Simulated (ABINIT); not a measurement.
**Positron calculation of TiAl (part 1 of 2)**

The run: positron calculation of TiAl (P4/mmm, 2 atoms in the cell). Method and program: Kohn-Sham DFT of a periodic cell, PBEsol, JTH PAW PBE v2.0, no spin polarisation (ABINIT 10.8.3).

The structure derives from an entry of the Crystallography Open Database.

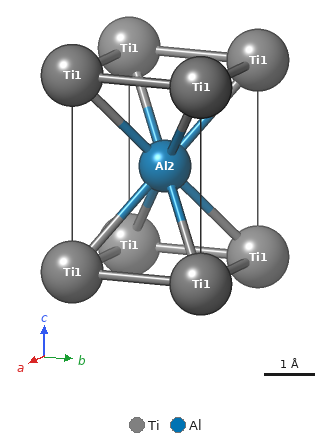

**Figure 1.** The input geometry (ball-and-stick view of the cell of the calculation, seen slightly off an axis; atoms are numbered from 1 in the order of the input). An atom can appear more than once, as a periodic image. Near neighbours in the periodic cell (some may lie outside the picture): Ti has 8 Al at 2.85 Å and 4 Ti at 2.84 Å; Al has 4 Al at 2.84 Å and 8 Ti at 2.85 Å.

## Input file
```
ndtset 2

pp_dirpath "./"
pseudos "Ti.GGA_PBE-JTH.xml, Al.GGA_PBE-JTH.xml"

acell 3*1.0
rprim
     5.3617199334     0.0000000000     0.0000000000
     0.0000000000     5.3617199334     0.0000000000
     0.0000000000     0.0000000000     7.6705873125
ntypat 2
znucl 22 13
natom 2
typat 1 2
xred
            0.0            0.0            0.0
            1/2            1/2            1/2

ecut 13.0
pawecutdg 26.0

ixc -116133

nstep 80

iomode 3
prteig 0
prtebands 0
prtwf 0

kptopt1 1
ngkpt1 6 6 5
nshiftk1 1
shiftk1 0.0 0.0 0.0
nband1 12
occopt1 7
tsmear1 0.136 eV
tolvrs1 1.0e-10
prtden1 1

positron2 1
ixcpositron2 11
getden2 1
kptopt2 0
nkpt2 1
kpt2 0.0 0.0 0.0
nband2 1
occopt2 2
occ2 1.0
posocc2 1.0
toldfe2 1.0e-7
nline2 10
nnsclo2 2
optforces2 0
optstress2 0
prtden2 0
```

Launch command:
```bash
abinit run.abi > log 2>&1
```

## Log
```
.Version 10.8.3 of ABINIT
 DATASET    1 : space group P4/m m m (#123); Bravais tP (primitive tetrag.)
================================================================================
 Values of the parameters that define the memory need for DATASET  1.
     intxc =       0    ionmov =       0      iscf =      17    lmnmax =      18
     lnmax =       6     mgfft =      27  mpssoang =       3    mqgrid =    3001
     natom =       2  nloc_mem =       2    nspden =       1   nspinor =       1
    nsppol =       1      nsym =      16    n1xccc =       1    ntypat =       2
    occopt =       7   xclevel =       2
       mpw =         508          nfft =        8748          nkpt =          30
 PAW method is used; the additional fine FFT grid is defined by:
   mgfftf=        36    nfftf =     26244
================================================================================
================================================================================

 DATASET    2 : space group P4/m m m (#123); Bravais tP (primitive tetrag.)
================================================================================
 Values of the parameters that define the memory need for DATASET  2.
     intxc =       0    ionmov =       0      iscf =      17    lmnmax =      18
     lnmax =       6     mgfft =      27  mpssoang =       3    mqgrid =    3001
     natom =       2  nloc_mem =       2    nspden =       1   nspinor =       1
    nsppol =       1      nsym =      16    n1xccc =       1    ntypat =       2
    occopt =       2   xclevel =       2
       mpw =         249          nfft =        8748          nkpt =           1
 PAW method is used; the additional fine FFT grid is defined by:
   mgfftf=        36    nfftf =     26244
================================================================================
================================================================================

--------------------------------------------------------------------------------
------------- Echo of variables that govern the present computation ------------
--------------------------------------------------------------------------------
 -outvars: echo values of preprocessed input variables --------
            acell      1.0000000000E+00  1.0000000000E+00  1.0000000000E+00 Bohr
              amu      4.78800000E+01  2.69815390E+01
             ecut      1.30000000E+01 Hartree
           getden1          0
           getden2          1
              ixc     -116133
      ixcpositron1          1
      ixcpositron2         11
           jdtset        1    2
           kptopt1          1
           kptopt2          0
         kptrlatt        6    0    0      0    6    0      0    0    5
          kptrlen1     3.21703196E+01
          kptrlen2     3.00000000E+01
            natom           2
            nband1         12
            nband2          1
           ndtset           2
            ngfft          18      18      27
          ngfftdg          27      27      36
             nkpt1         30
             nkpt2          1
            nline1          4
            nline2         10
           nnsclo1          0
           nnsclo2          2
            nstep          80
             nsym          16
           ntypat           2
           occopt1          7
           occopt2          2
        optforces1          2
        optforces2          0
        optstress1          1
        optstress2          0
        pawecutdg      2.60000000E+01 Hartree
         positron1          0
         positron2          1
           prtden1          1
           prtden2          0
        prtebands           0
           prteig           0
            prtwf           0
            rprim      5.3617199334E+00  0.0000000000E+00  0.0000000000E+00
                       0.0000000000E+00  5.3617199334E+00  0.0000000000E+00
                       0.0000000000E+00  0.0000000000E+00  7.6705873125E+00
           shiftk1     0.00000000E+00  0.00000000E+00  0.00000000E+00
           shiftk2     5.00000000E-01  5.00000000E-01  5.00000000E-01
          spgroup         123
           toldfe1     0.00000000E+00 Hartree
           toldfe2     1.00000000E-07 Hartree
           tolvrs1     1.00000000E-10
           tolvrs2     0.00000000E+00
           tsmear1     4.99790782E-03 Hartree
           tsmear2     1.00000000E-02 Hartree
            typat      1  2
           useylm           1
           xangst      0.0000000000E+00  0.0000000000E+00  0.0000000000E+00
                       1.4186499990E+00  1.4186499990E+00  2.0295499986E+00
            xcart      0.0000000000E+00  0.0000000000E+00  0.0000000000E+00
                       2.6808599667E+00  2.6808599667E+00  3.8352936563E+00
             xred      0.0000000000E+00  0.0000000000E+00  0.0000000000E+00
                       5.0000000000E-01  5.0000000000E-01  5.0000000000E-01
            znucl       22.00000   13.00000

================================================================================

 chkinp: Checking input parameters for consistency, jdtset=   1.

 chkinp: Checking input parameters for consistency, jdtset=   2.

================================================================================
== DATASET  1 ==================================================================

--- !DatasetInfo
iteration_state: {dtset: 1, }
dimensions: {natom: 2, nkpt: 30, mband: 12, nsppol: 1, nspinor: 1, nspden: 1, mpw: 508, }
cutoff_energies: {ecut:  13.0, pawecutdg:  26.0, }
electrons: {nelect:   1.50000000E+01, charge:   0.00000000E+00, occopt:   7.00000000E+00, tsmear:   4.99790782E-03, }
meta: {optdriver: 0, ionmov: 0, optcell: 0, iscf: 17, paral_kgb: 0, }
...

 Real(R)+Recip(G) space primitive vectors, cartesian coordinates (Bohr,Bohr^-1):
 R(1)=  5.3617199  0.0000000  0.0000000  G(1)=  0.1865073  0.0000000  0.0000000
 R(2)=  0.0000000  5.3617199  0.0000000  G(2)=  0.0000000  0.1865073  0.0000000
 R(3)=  0.0000000  0.0000000  7.6705873  G(3)=  0.0000000  0.0000000  0.1303681
 Unit cell volume ucvol=  2.2051436E+02 bohr^3
 Angles (23,13,12)=  9.00000000E+01  9.00000000E+01  9.00000000E+01 degrees

 Coarse grid specifications (used for wave-functions):

 getcut: wavevector=  0.0000  0.0000  0.0000  ngfft=  18  18  27
         ecut(hartree)=     13.000   => boxcut(ratio)=   2.06839

 Fine grid specifications (used for densities):

 getcut: wavevector=  0.0000  0.0000  0.0000  ngfft=  27  27  36
         ecut(hartree)=     26.000   => boxcut(ratio)=   2.04466

--- Pseudopotential description ------------------------------------------------
- pspini: atom type   1  psp file is ./Ti.GGA_PBE-JTH.xml
 Pseudopotential format is: paw10
 basis_size (lnmax)=  6 (lmn_size= 18), orbitals=   0   0   1   1   2   2
 Spheres core radius: rc_sph= 2.30802695
 Shapefunction is BESSEL type: shapef(r,l)=aa(1,l)*jl(q(1,l)*r)+aa(2,l)*jl(q(2,l)*r)
 Radius for shape functions =  2.01037111
 Compensation charge density is not taken into account in XC energy/potential

- pspini: atom type   2  psp file is ./Al.GGA_PBE-JTH.xml
 Pseudopotential format is: paw10
 basis_size (lnmax)=  4 (lmn_size=  8), orbitals=   0   0   1   1
 Spheres core radius: rc_sph= 1.90363307
 Shapefunction is SIN type: shapef(r)=[sin(pi*r/rshp)/(pi*r/rshp)]**2
 Radius for shape functions =  1.60786206
 Compensation charge density is not taken into account in XC energy/potential

   3.27651119E+02                                ecore*ucvol(ha*bohr**3)
--------------------------------------------------------------------------------

================================================================================

--- !BeginCycle
iteration_state: {dtset: 1, }
solver: {iscf: 17, nstep: 80, nline: 4, wfoptalg: 10, }
tolerances: {tolvrs: 1.00E-10, }
...

     iter   Etot(hartree)      deltaE(h)  residm     nres2
 ETOT  1  -59.912013963762    -5.991E+01 3.949E+00 5.192E+00
 ETOT  2  -60.732184586923    -8.202E-01 1.473E-01 7.019E-01
 ETOT  3  -60.728204198384     3.980E-03 5.317E-02 2.362E-01
 ETOT  4  -60.726983423727     1.221E-03 2.302E-02 7.386E-03
 ETOT  5  -60.726977761826     5.662E-06 6.095E-03 1.349E-03
 ETOT  6  -60.726970626332     7.135E-06 1.385E-03 1.846E-04
 ETOT  7  -60.726969831176     7.952E-07 7.723E-04 4.135E-06
 ETOT  8  -60.726969853388    -2.221E-08 4.362E-04 1.388E-06
 ETOT  9  -60.726969845690     7.698E-09 7.364E-04 4.507E-08
 ETOT 10  -60.726969846006    -3.158E-10 1.696E-04 5.424E-10
 ETOT 11  -60.726969846041    -3.545E-11 6.597E-04 1.591E-10
 ETOT 12  -60.726969846057    -1.572E-11 1.371E-04 6.190E-12

 At SCF step   12       nres2   =  6.19E-12 < tolvrs=  1.00E-10 =>converged.

 Cartesian components of stress tensor (hartree/bohr^3)
  sigma(1 1)=  1.37459977E-04  sigma(3 2)=  0.00000000E+00
  sigma(2 2)=  1.37459977E-04  sigma(3 1)=  0.00000000E+00
  sigma(3 3)=  9.09700875E-05  sigma(2 1)=  0.00000000E+00

--- !ResultsGS
iteration_state: {dtset: 1, }
comment   : Summary of ground state results
lattice_vectors:
- [  5.3617199,   0.0000000,   0.0000000, ]
- [  0.0000000,   5.3617199,   0.0000000, ]
- [  0.0000000,   0.0000000,   7.6705873, ]
lattice_lengths: [   5.36172,    5.36172,    7.67059, ]
lattice_angles: [ 90.000,  90.000,  90.000, ] # degrees, (23, 13, 12)
lattice_volume:   2.2051436E+02
convergence: {deltae: -1.572E-11, res2:  6.190E-12, residm:  1.371E-04, diffor: null, }
etotal    :  -6.07269698E+01
entropy   :   0.00000000E+00
fermie    :   3.02263929E-01
cartesian_stress_tensor: # hartree/bohr^3
- [  1.37459977E-04,   0.00000000E+00,   0.00000000E+00, ]
- [  0.00000000E+00,   1.37459977E-04,   0.00000000E+00, ]
- [  0.00000000E+00,   0.00000000E+00,   9.09700875E-05, ]
pressure_GPa:  -3.5883E+00
xred      :
- [  0.0000E+00,   0.0000E+00,   0.0000E+00, Ti]
- [  5.0000E-01,   5.0000E-01,   5.0000E-01, Al]
cartesian_forces: # hartree/bohr
- [ -0.00000000E+00,  -0.00000000E+00,  -0.00000000E+00, ]
- [ -0.00000000E+00,  -0.00000000E+00,  -0.00000000E+00, ]
force_length_stats: {min:   0.00000000E+00, max:   0.00000000E+00, mean:   0.00000000E+00, }
...

 Integrated electronic density in atomic spheres:
 ------------------------------------------------
 Atom  Sphere_radius  Integrated_density
    1        2.30803         10.18363936
    2        1.90363          0.77812624

================================================================================

 ----iterations are completed or convergence reached----
```
